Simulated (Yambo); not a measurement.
# AlN: absorption with the interaction of electron and hole

AlN (space group F4̄3m, No. 216); a = 4.368 Å. Yambo solved the Bethe–Salpeter equation on PBE bands, whose empty ones were raised by 1.33 eV, with 3 filled and 4 empty bands. The dashed curve leaves the interaction of electron and hole out. All lines were widened by a Gaussian of 0.52 eV.

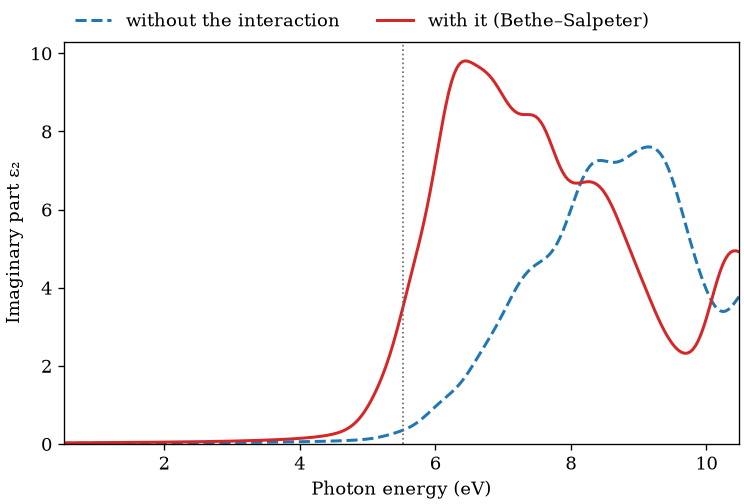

The dotted line marks the smallest vertical gap on the mesh, 5.52 eV. The run's lowest bright exciton lies at 5.28 eV, 0.24 eV below that gap: an electron and a hole bound to each other. The wide lines of the plot merge it with its neighbours. The interaction adds strength to the first part of the spectrum.

On a mesh of 12 × 12 × 12 k-points a binding energy isn't settled, but the trend is clear. All energies rest on the gap that was put in, which can be off by over 1 eV. Only the bands nearest the gap take part, so both curves lack strength, most of all at high energy. This is not the usual form of AlN, which has the space group P6₃mc.

Unless a measurement is named, the values are calculated.

Cost of the run (Yambo, BSE, from stored screening, PBE, AlN, 2 atoms, k-mesh 12×12×12, cutoff 72 Ry, 4 empty bands): 3.5 min of wall time on 8 MPI ranks of Intel Xeon at 2.60GHz (Ice Lake), shared host. The earlier runs whose files it reads are not counted.
